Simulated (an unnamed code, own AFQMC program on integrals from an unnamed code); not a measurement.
# CH₆ClFGeSi+ (doublet): AFQMC on the coupled-cluster ladder as a vertical ion, def2-SVP

How near does AFQMC come to the top of the ladder for CH₆ClFGeSi+ (doublet)?

The runs use the unnamed code, Gaussian basis, and an in-house AFQMC program on its integrals; all values are calculated; def2-SVP, frozen cores.

Plan: PBE (unrestricted); CCSD(T) on UHF; r2SCAN (unrestricted); PBE0 (unrestricted); CCSD(T) on UHF; CCSD(T) on UHF; B3LYP (unrestricted); MP2 on UHF; PBE (unrestricted); r2SCAN (unrestricted); PBE0 (unrestricted); B3LYP (unrestricted); wB97M-V (unrestricted); wB97M-V (unrestricted); B2PLYP (unrestricted); B2PLYP (unrestricted); Phaseless AFQMC, CISD trial on UHF.

1 further run of the same task is left out (it didn't finish).

## (1) The system

The geometry is that of the parent species, a PBE0/def2-SVP stationary point (not a proven minimum); the ion is not relaxed. No spin-orbit coupling is included. The filled d shell of Ge may be among the frozen orbitals whatever the setting's name suggests; the logs give the count.

11 atoms, charge 1, spin multiplicity 2.

Atoms are counted from 1 here; the program's logs count them from 0.

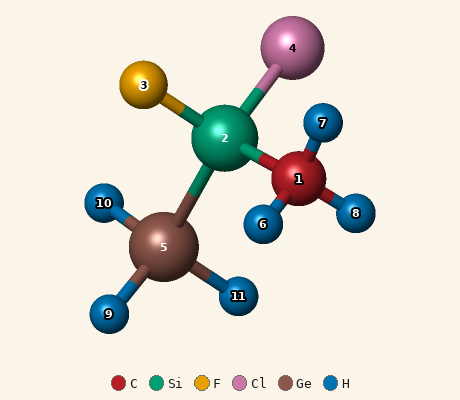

The structure; carbon red, silicon teal, fluorine amber, chlorine pink, germanium brown, hydrogen blue; atoms are numbered from 1 in the order of the file.

## (2) PBE (unrestricted)

File in.yaml:

```yaml
crystal:
  periodic: [false, false, false]
  atoms:
    - {symbol: C, position_ang: [-0.806152, -1.267474, 0.975506]}
    - {symbol: Si, position_ang: [0.546311, -0.544696, -0.071875]}
    - {symbol: F, position_ang: [1.945220, -0.650927, 0.755215]}
    - {symbol: Cl, position_ang: [0.773259, -1.702305, -1.775164]}
    - {symbol: Ge, position_ang: [0.265649, 1.716457, -0.745413]}
    - {symbol: H, position_ang: [-0.913725, -0.699787, 1.912873]}
    - {symbol: H, position_ang: [-0.572329, -2.314229, 1.224658]}
    - {symbol: H, position_ang: [-1.766746, -1.244781, 0.438818]}
    - {symbol: H, position_ang: [0.146417, 2.636977, 0.483755]}
    - {symbol: H, position_ang: [1.466196, 2.163778, -1.594175]}
    - {symbol: H, position_ang: [-1.018800, 1.849886, -1.583498]}
basis:
  gaussian: {orbitals: def2-SVP}
total_charge: 1
magnetization: {spin_polarized: true, initial_magnetization: 1}
hamiltonian: {xc: {name: PBE}}
output: {orbitals: {seedname: orbitals}}
```

Started as:

```bash
dft run in.yaml --threads 1 --pin off --events-out ev --progress --plain --max-ram 5632MiB --backend cpu
```

Log:

```text
Functional definition: PBE
  name "PBE"
  cite "Perdew, Burke & Ernzerhof, Phys. Rev. Lett. 77, 3865 (1996) doi:10.1103/PhysRevLett.77.3865"
  parent pbe
  parameter kappa = 0.804
  parameter beta = 0.06672455060314922
  exchange = pbe_x(kappa = kappa, mu = beta*pi^2/3)
  correlation = pbe_c(beta = beta)
1396 factors; their error is unknown
mean field evaluation 1: about -80711.2101 eV, gradient 5.8e1 eV
mean field evaluation 2: about -80627.1849 eV, gradient 1.5e2 eV
mean field evaluation 4: about -80723.7827 eV, gradient 1.8e1 eV
mean field evaluation 8: about -80725.4981 eV, gradient 3.6e-1 eV
mean field evaluation 16: about -80725.4018 eV, gradient 1.3e-3 eV
mean field evaluation 32: about -80724.8160 eV, gradient 2.9e0 eV
mean field -80725.40181230 eV, -2966.6037989592 hartree, gradient 3.2e-5 eV, S^2 0.751268; 4 other end points of the search recorded, 0 dependent functions left out
reference -80725.40184968 eV, -2966.6038003332 hartree; 42, 41 occupied and 84, 85 virtual orbitals, 1396 factors
Total energy: -80725.40184968 eV, -2966.6038003332 hartree
```

Run time: 9.5 s. Hardware: 1 thread of AMD EPYC 7R13 (Zen 3), shared host; peak memory 2.5 GiB.

From the report: ⟨S²⟩ of the determinant 0.751 (pure doublet: 0.75).

## (3) CCSD(T) on UHF

in.yaml, as its differences from that of step 2:

```diff
@@ -18,3 +18,2 @@
 magnetization: {spin_polarized: true, initial_magnetization: 1}
-hamiltonian: {xc: {name: PBE}}
-output: {orbitals: {seedname: orbitals}}
+correlation: {method: ccsd_t, electrons: outside_noble_gas, hamiltonian_folder: ham}
```

Started as:

```bash
dft run in.yaml --threads 1 --pin off --events-out ev --progress --plain --max-ram 16896MiB --backend cuda --devices 0, --max-vram 18GiB
```

Log, shortened:

```text
Functional definition: HF
  name "HF"
  cite "Fock, Z. Phys. 61, 126 (1930) doi:10.1007/BF01340294"
  parent pbe
[...]
1223 factors; integrals over basis functions are off by at most 1.5e-3 eV
[...]
mean field -80647.75223789 eV, -2963.7502297328 hartree, gradient 1.8e-6 eV, S^2 0.766182; 4 other end points of the search recorded, 0 dependent functions left out
determinant -80647.75223789 eV, -2963.7502297328 hartree, with singles and doubles -80666.95652529 eV, -2964.4559742775 hartree
determinant -80646.65347543 eV, -2963.7098509570 hartree, with singles and doubles -80665.52372579 eV, -2964.4033198670 hartree
26 core orbitals not correlated: weight in the atoms' cores, before any rotation towards them, 0.999 or more for the frozen orbitals, at most 0.000 for the correlated occupied ones
reference -80647.75223789 eV, -2963.7502297328 hartree; 16, 15 occupied and 84, 85 virtual orbitals, 1223 factors
second order -17.60537074 eV of doubles, -0.00000000 eV of singles
cycle   1  -19.20658744 eV  change   -2.3e-3 eV  update   5.5e-3
[...]
cycle  11  -19.21132698 eV  change   -2.1e-5 eV  update   1.8e-5
perturbative correction -0.51929710 eV, -0.0190838163 hartree
Total energy: -80667.48286197 eV, -2964.4753167938 hartree
```

Wall time 11 s (1 × NVIDIA H100 80GB HBM3 with 1 thread of AMD EPYC 7R13 (Zen 3), shared host); peak host memory 2.5 GiB.

From the report: ⟨S²⟩ of the determinant 0.766 (pure doublet: 0.75); correlation -19.7306 eV; T1 0.022; largest double amplitude 0.03.

This run also writes the integrals to the folder ham.

## (4) r2SCAN (unrestricted)

in.yaml, as its differences from that of step 3:

```diff
@@ -18,2 +18,2 @@
 magnetization: {spin_polarized: true, initial_magnetization: 1}
-correlation: {method: ccsd_t, electrons: outside_noble_gas, hamiltonian_folder: ham}
+hamiltonian: {xc: {name: r2SCAN}}
```

Started as:

```bash
dft run in.yaml --threads 1 --pin off --events-out ev --progress --plain --max-ram 5632MiB --backend cpu
```

Log, shortened:

```text
Functional definition: r2SCAN
  name "r2SCAN"
  cite "Furness, Kaplan, Ning, Perdew & Sun, J. Phys. Chem. Lett. 11, 8208 (2020) doi:10.1021/acs.jpclett.0c02405"
  cite "Furness, Kaplan, Ning, Perdew & Sun, J. Phys. Chem. Lett. 11, 9248 (2020) doi:10.1021/acs.jpclett.0c03077"
  parent r2scan
[...]
1396 factors; their error is unknown
[...]
mean field -80743.95477103 eV, -2967.2856076171 hartree, gradient 7.1e-5 eV, S^2 0.753394; 3 other end points of the search recorded, 0 dependent functions left out
reference -80743.95478253 eV, -2967.2856080396 hartree; 42, 41 occupied and 84, 85 virtual orbitals, 1396 factors
Total energy: -80743.95478253 eV, -2967.2856080396 hartree
```

Wall time 19 s (1 thread of AMD EPYC 7R13 (Zen 3), shared host); peak memory 2.5 GiB.

From the report: ⟨S²⟩ of the determinant 0.753 (pure doublet: 0.75).

## (5) PBE0 (unrestricted)

in.yaml, as its differences from that of step 4:

```diff
@@ -18,2 +18,3 @@
 magnetization: {spin_polarized: true, initial_magnetization: 1}
-hamiltonian: {xc: {name: r2SCAN}}
+hamiltonian: {xc: {name: PBE0}}
+output: {orbitals: {seedname: orbitals}}
```

Same command.

Log, shortened:

```text
Functional definition: PBE0
  name "PBE0"
  cite "Adamo & Barone, J. Chem. Phys. 110, 6158 (1999) doi:10.1063/1.478522"
  cite "Perdew, Burke & Ernzerhof, Phys. Rev. Lett. 77, 3865 (1996) doi:10.1103/PhysRevLett.77.3865"
  parent pbe
[...]
1223 factors; integrals over basis functions are off by at most 1.5e-3 eV
[...]
mean field -80728.71559896 eV, -2966.7255783729 hartree, gradient 3.6e-5 eV, S^2 0.754014; 2 other end points of the search recorded, 0 dependent functions left out
reference -80728.71562647 eV, -2966.7255793841 hartree; 42, 41 occupied and 84, 85 virtual orbitals, 1223 factors
Total energy: -80728.71562647 eV, -2966.7255793841 hartree
```

Wall time 12 s (1 thread of AMD EPYC 7R13 (Zen 3), shared host); peak memory 2.5 GiB.

From the report: ⟨S²⟩ of the determinant 0.754 (pure doublet: 0.75).

## (6) CCSD(T) on UHF

in.yaml, as its differences from that of step 5:

```diff
@@ -15,6 +15,5 @@
 basis:
-  gaussian: {orbitals: def2-SVP}
+  gaussian: {orbitals: def2-TZVPP}
 total_charge: 1
 magnetization: {spin_polarized: true, initial_magnetization: 1}
-hamiltonian: {xc: {name: PBE0}}
-output: {orbitals: {seedname: orbitals}}
+correlation: {method: ccsd_t, electrons: outside_noble_gas}
```

Started as:

```bash
dft run in.yaml --threads 1 --pin off --events-out ev --progress --plain --max-ram 16896MiB --backend cuda --devices 0, --max-vram 18GiB
```

Log, shortened:

```text
Functional definition: HF
  name "HF"
  cite "Fock, Z. Phys. 61, 126 (1930) doi:10.1007/BF01340294"
  parent pbe
[...]
1659 factors; integrals over basis functions are off by at most 1.1e-3 eV
[...]
mean field -80667.09209552 eV, -2964.4609563914 hartree, gradient 1.7e-6 eV, S^2 0.768672; 4 other end points of the search recorded, 0 dependent functions left out
determinant -80667.09209552 eV, -2964.4609563914 hartree, with singles and doubles -80691.65026394 eV, -2965.3634524348 hartree
determinant -80665.99294687 eV, -2964.4205634238 hartree, with singles and doubles -80690.17007790 eV, -2965.3090566013 hartree
26 core orbitals not correlated: weight in the atoms' cores, before any rotation towards them, 0.999 or more for the frozen orbitals, at most 0.000 for the correlated occupied ones
reference -80667.09209552 eV, -2964.4609563914 hartree; 16, 15 occupied and 236, 237 virtual orbitals, 1659 factors
second order -22.79427056 eV of doubles, -0.00000000 eV of singles
cycle   1  -24.29768539 eV  change    -1.9e0 eV  update   3.0e-2
[...]
cycle  12  -24.35523837 eV  change   -2.0e-5 eV  update   2.8e-5
perturbative correction -0.95620435 eV, -0.0351398616 hartree
Total energy: -80692.40353823 eV, -2965.3911347545 hartree
```

Wall time 34 s (1 × NVIDIA H100 80GB HBM3 with 1 thread of AMD EPYC 7R13 (Zen 3), shared host); peak host memory 2.5 GiB.

From the report: ⟨S²⟩ of the determinant 0.769 (pure doublet: 0.75); correlation -25.3114 eV; T1 0.021; largest double amplitude 0.02.

## (7) CCSD(T) on UHF

in.yaml, as its differences from that of step 6:

```diff
@@ -15,3 +15,3 @@
 basis:
-  gaussian: {orbitals: def2-TZVPP}
+  gaussian: {orbitals: "def2-QZVPP.json"}
 total_charge: 1
```

Launched as before.

Log:

```text
Functional definition: HF
  name "HF"
  cite "Fock, Z. Phys. 61, 126 (1930) doi:10.1007/BF01340294"
  parent pbe
  exchange = exact_x
  correlation = 0
Error: with its integrals the run needs 26.17 GiB of memory, and 16.50 GiB are given
refused for memory
```

Wall time 1.3 s (1 × NVIDIA H100 80GB HBM3 with 1 thread of AMD EPYC 7R13 (Zen 3), shared host); peak host memory 2.5 GiB.

The run was refused for memory; it gives no energy for the table.

## (8) B3LYP (unrestricted)

in.yaml, as its differences from that of step 7:

```diff
@@ -15,5 +15,5 @@
 basis:
-  gaussian: {orbitals: "def2-QZVPP.json"}
+  gaussian: {orbitals: def2-SVP}
 total_charge: 1
 magnetization: {spin_polarized: true, initial_magnetization: 1}
-correlation: {method: ccsd_t, electrons: outside_noble_gas}
+hamiltonian: {xc: {name: B3LYP}}
```

Started as:

```bash
dft run in.yaml --threads 1 --pin off --events-out ev --progress --plain --max-ram 5632MiB --backend cpu
```

Log, shortened:

```text
Functional definition: B3LYP
  name "B3LYP"
  cite "Stephens, Devlin, Chabalowski & Frisch, J. Phys. Chem. 98, 11623 (1994) doi:10.1021/j100096a001"
  cite "Becke, Phys. Rev. A 38, 3098 (1988) doi:10.1103/PhysRevA.38.3098"
  cite "Lee, Yang & Parr, Phys. Rev. B 37, 785 (1988) doi:10.1103/PhysRevB.37.785"
  cite "Vosko, Wilk & Nusair, Can. J. Phys. 58, 1200 (1980) doi:10.1139/p80-159"
[...]
1223 factors; integrals over basis functions are off by at most 1.5e-3 eV
[...]
mean field -80749.40941499 eV, -2967.4860620854 hartree, gradient 1.5e-5 eV, S^2 0.753099; 2 other end points of the search recorded, 0 dependent functions left out
reference -80749.40968928 eV, -2967.4860721653 hartree; 42, 41 occupied and 84, 85 virtual orbitals, 1223 factors
Total energy: -80749.40968928 eV, -2967.4860721653 hartree
```

Run time: 12 s. Hardware: 1 thread of AMD EPYC 7R13 (Zen 3), shared host; peak memory 2.5 GiB.

From the report: ⟨S²⟩ of the determinant 0.753 (pure doublet: 0.75).

## (9) MP2 on UHF

in.yaml, as its differences from that of step 8:

```diff
@@ -15,5 +15,5 @@
 basis:
-  gaussian: {orbitals: def2-SVP}
+  gaussian: {orbitals: "def2-QZVPP.json"}
 total_charge: 1
 magnetization: {spin_polarized: true, initial_magnetization: 1}
-hamiltonian: {xc: {name: B3LYP}}
+correlation: {method: mp2, electrons: outside_noble_gas}
```

Started as:

```bash
dft run in.yaml --threads 1 --pin off --events-out ev --progress --plain --max-ram 16896MiB --backend cuda --devices 0, --max-vram 18GiB
```

Log, shortened:

```text
Functional definition: HF
  name "HF"
  cite "Fock, Z. Phys. 61, 126 (1930) doi:10.1007/BF01340294"
  parent pbe
[...]
3168 factors; integrals over basis functions are off by at most 8.0e-4 eV
[...]
mean field -80669.03797784 eV, -2964.5324662479 hartree, gradient 4.5e-6 eV, S^2 0.768811; 3 other end points of the search recorded, 0 dependent functions left out
26 core orbitals not correlated: weight in the atoms' cores, before any rotation towards them, 0.999 or more for the frozen orbitals, at most 0.000 for the correlated occupied ones
reference -80669.03797784 eV, -2964.5324662479 hartree; 16, 15 occupied and 481, 482 virtual orbitals, 3168 factors
second order -24.69672841 eV of doubles, -0.00000000 eV of singles
Total energy: -80693.73470626 eV, -2965.4400542770 hartree
```

It took 17 s on 1 × NVIDIA H100 80GB HBM3 with 1 thread of AMD EPYC 7R13 (Zen 3), shared host; peak host memory 2.5 GiB.

From the report: ⟨S²⟩ of the determinant 0.769 (pure doublet: 0.75).

## (10) PBE (unrestricted)

in.yaml, as its differences from that of step 9:

```diff
@@ -15,5 +15,6 @@
 basis:
-  gaussian: {orbitals: "def2-QZVPP.json"}
+  gaussian: {orbitals: def2-TZVP}
 total_charge: 1
 magnetization: {spin_polarized: true, initial_magnetization: 1}
-correlation: {method: mp2, electrons: outside_noble_gas}
+hamiltonian: {xc: {name: PBE}}
+output: {orbitals: {seedname: orbitals}}
```

Same command.

Log:

```text
Functional definition: PBE
  name "PBE"
  cite "Perdew, Burke & Ernzerhof, Phys. Rev. Lett. 77, 3865 (1996) doi:10.1103/PhysRevLett.77.3865"
  parent pbe
  parameter kappa = 0.804
  parameter beta = 0.06672455060314922
  exchange = pbe_x(kappa = kappa, mu = beta*pi^2/3)
  correlation = pbe_c(beta = beta)
1466 factors; their error is unknown
mean field evaluation 1: about -80727.3556 eV, gradient 6.7e1 eV
mean field evaluation 2: about -80625.9592 eV, gradient 1.7e2 eV
mean field evaluation 4: about -80742.4650 eV, gradient 2.1e1 eV
mean field evaluation 8: about -80744.5364 eV, gradient 4.9e-1 eV
mean field evaluation 16: about -80744.5040 eV, gradient 1.6e-3 eV
mean field evaluation 32: about -80743.1887 eV, gradient 2.8e0 eV
mean field -80744.50402329 eV, -2967.3057922653 hartree, gradient 3.6e-5 eV, S^2 0.751768; 4 other end points of the search recorded, 0 dependent functions left out
reference -80744.50406684 eV, -2967.3057938660 hartree; 42, 41 occupied and 178, 179 virtual orbitals, 1466 factors
Total energy: -80744.50406684 eV, -2967.3057938660 hartree
```

Wall time 7 s (1 × NVIDIA H100 80GB HBM3 with 1 thread of AMD EPYC 7R13 (Zen 3), shared host); peak host memory 2.5 GiB.

From the report: ⟨S²⟩ of the determinant 0.752 (pure doublet: 0.75).

## (11) r2SCAN (unrestricted)

in.yaml, as its differences from that of step 10:

```diff
@@ -18,3 +18,2 @@
 magnetization: {spin_polarized: true, initial_magnetization: 1}
-hamiltonian: {xc: {name: PBE}}
-output: {orbitals: {seedname: orbitals}}
+hamiltonian: {xc: {name: r2SCAN}}
```

Launched as before.

Log, shortened:

```text
Functional definition: r2SCAN
  name "r2SCAN"
  cite "Furness, Kaplan, Ning, Perdew & Sun, J. Phys. Chem. Lett. 11, 8208 (2020) doi:10.1021/acs.jpclett.0c02405"
  cite "Furness, Kaplan, Ning, Perdew & Sun, J. Phys. Chem. Lett. 11, 9248 (2020) doi:10.1021/acs.jpclett.0c03077"
  parent r2scan
[...]
1466 factors; their error is unknown
[...]
mean field -80762.90248952 eV, -2967.9819234284 hartree, gradient 3.5e-5 eV, S^2 0.754598; 3 other end points of the search recorded, 0 dependent functions left out
reference -80762.90250395 eV, -2967.9819239587 hartree; 42, 41 occupied and 178, 179 virtual orbitals, 1466 factors
Total energy: -80762.90250395 eV, -2967.9819239587 hartree
```

Run time: 7.5 s. Hardware: 1 × NVIDIA H100 80GB HBM3 with 1 thread of AMD EPYC 7R13 (Zen 3), shared host; peak host memory 2.5 GiB.

From the report: ⟨S²⟩ of the determinant 0.755 (pure doublet: 0.75).

## (12) PBE0 (unrestricted)

in.yaml, as its differences from that of step 11:

```diff
@@ -18,2 +18,3 @@
 magnetization: {spin_polarized: true, initial_magnetization: 1}
-hamiltonian: {xc: {name: r2SCAN}}
+hamiltonian: {xc: {name: PBE0}}
+output: {orbitals: {seedname: orbitals}}
```

Launched as before.

Log:

```text
Functional definition: PBE0
  name "PBE0"
  cite "Adamo & Barone, J. Chem. Phys. 110, 6158 (1999) doi:10.1063/1.478522"
  cite "Perdew, Burke & Ernzerhof, Phys. Rev. Lett. 77, 3865 (1996) doi:10.1103/PhysRevLett.77.3865"
  parent pbe
  parameter a = 0.25
  parameter kappa = 0.804
  parameter beta = 0.06672455060314922
  exchange = (1 - a)*pbe_x(kappa = kappa, mu = beta*pi^2/3) + a*exact_x
  correlation = pbe_c(beta = beta)
1537 factors; their error is unknown
mean field evaluation 1: about -80736.0853 eV, gradient 5.5e1 eV
mean field evaluation 2: about -80709.2619 eV, gradient 9.8e1 eV
mean field evaluation 4: about -80747.1565 eV, gradient 6.2e0 eV
mean field evaluation 8: about -80747.3735 eV, gradient 2.6e-1 eV
mean field evaluation 16: about -80747.7208 eV, gradient 1.5e-3 eV
mean field -80747.72077021 eV, -2967.4240055344 hartree, gradient 1.7e-5 eV, S^2 0.755002; 2 other end points of the search recorded, 0 dependent functions left out
reference -80747.72080237 eV, -2967.4240067162 hartree; 42, 41 occupied and 178, 179 virtual orbitals, 1537 factors
Total energy: -80747.72080237 eV, -2967.4240067162 hartree
```

Wall time 7.5 s (1 × NVIDIA H100 80GB HBM3 with 1 thread of AMD EPYC 7R13 (Zen 3), shared host); peak host memory 2.5 GiB.

From the report: ⟨S²⟩ of the determinant 0.755 (pure doublet: 0.75).

## (13) B3LYP (unrestricted)

in.yaml, as its differences from that of step 12:

```diff
@@ -18,3 +18,2 @@
 magnetization: {spin_polarized: true, initial_magnetization: 1}
-hamiltonian: {xc: {name: PBE0}}
-output: {orbitals: {seedname: orbitals}}
+hamiltonian: {xc: {name: B3LYP}}
```

Same command.

Log, shortened:

```text
Functional definition: B3LYP
  name "B3LYP"
  cite "Stephens, Devlin, Chabalowski & Frisch, J. Phys. Chem. 98, 11623 (1994) doi:10.1021/j100096a001"
  cite "Becke, Phys. Rev. A 38, 3098 (1988) doi:10.1103/PhysRevA.38.3098"
  cite "Lee, Yang & Parr, Phys. Rev. B 37, 785 (1988) doi:10.1103/PhysRevB.37.785"
  cite "Vosko, Wilk & Nusair, Can. J. Phys. 58, 1200 (1980) doi:10.1139/p80-159"
[...]
1513 factors; their error is unknown
[...]
mean field -80768.62155154 eV, -2968.1920950810 hartree, gradient 4.9e-5 eV, S^2 0.753802; 2 other end points of the search recorded, 0 dependent functions left out
reference -80768.62184592 eV, -2968.1921058992 hartree; 42, 41 occupied and 178, 179 virtual orbitals, 1513 factors
Total energy: -80768.62184592 eV, -2968.1921058992 hartree
```

It took 6 s on 1 × NVIDIA H100 80GB HBM3 with 1 thread of AMD EPYC 7R13 (Zen 3), shared host; peak host memory 2.5 GiB.

From the report: ⟨S²⟩ of the determinant 0.754 (pure doublet: 0.75).

## (14) wB97M-V (unrestricted)

in.yaml, as its differences from that of step 13:

```diff
@@ -15,5 +15,6 @@
 basis:
-  gaussian: {orbitals: def2-TZVP}
+  gaussian: {orbitals: def2-SVP}
 total_charge: 1
 magnetization: {spin_polarized: true, initial_magnetization: 1}
-hamiltonian: {xc: {name: B3LYP}}
+hamiltonian: {xc: {name: wB97M-V}}
+output: {orbitals: {seedname: orbitals}}
```

Started as:

```bash
dft run in.yaml --threads 1 --pin off --events-out ev --progress --plain --max-ram 5632MiB --backend cpu
```

Log, shortened:

```text
Functional definition: wB97M-V
  name "wB97M-V"
  cite "Mardirossian & Head-Gordon, J. Chem. Phys. 144, 214110 (2016) doi:10.1063/1.4952647"
  cite "Becke, J. Chem. Phys. 107, 8554 (1997) doi:10.1063/1.475007"
  cite "Vydrov & Van Voorhis, J. Chem. Phys. 133, 244103 (2010) doi:10.1063/1.3521275"
  # Of w^i u^j: cxij and so on, Table III.
[...]
  gx(w, u) = 1 - cx + cx01*u + cx10*w
  gss(w, u) = css00 + css04*u^4 + css10*w + css20*w^2 + css43*w^4*u^3
  gos(w, u) = cos00 + cos10*w + (cos20 + cos21*u)*w^2 + (cos60 + cos61*u)*w^6
[...]
      + integral(e_c_pw_mod_opposite_spin*gos(b97_w_opposite, b97_u_opposite)) + vv10(b, c)
1223 factors; integrals over basis functions are off by at most 1.5e-3 eV
354 factors; integrals over basis functions are off by at most 6.8e-6 eV
[...]
mean field -80741.17275635 eV, -2967.1833704633 hartree, gradient 6.1e-5 eV, S^2 0.754408; 2 other end points of the search recorded, 0 dependent functions left out
reference -80741.17280012 eV, -2967.1833720718 hartree; 42, 41 occupied and 84, 85 virtual orbitals, 1223 factors
Total energy: -80741.17280012 eV, -2967.1833720718 hartree
```

Wall time 41 s (1 thread of AMD EPYC 7R13 (Zen 3), shared host); peak memory 2.5 GiB.

From the report: ⟨S²⟩ of the determinant 0.754 (pure doublet: 0.75).

(Part 1 of 2 ends here.)
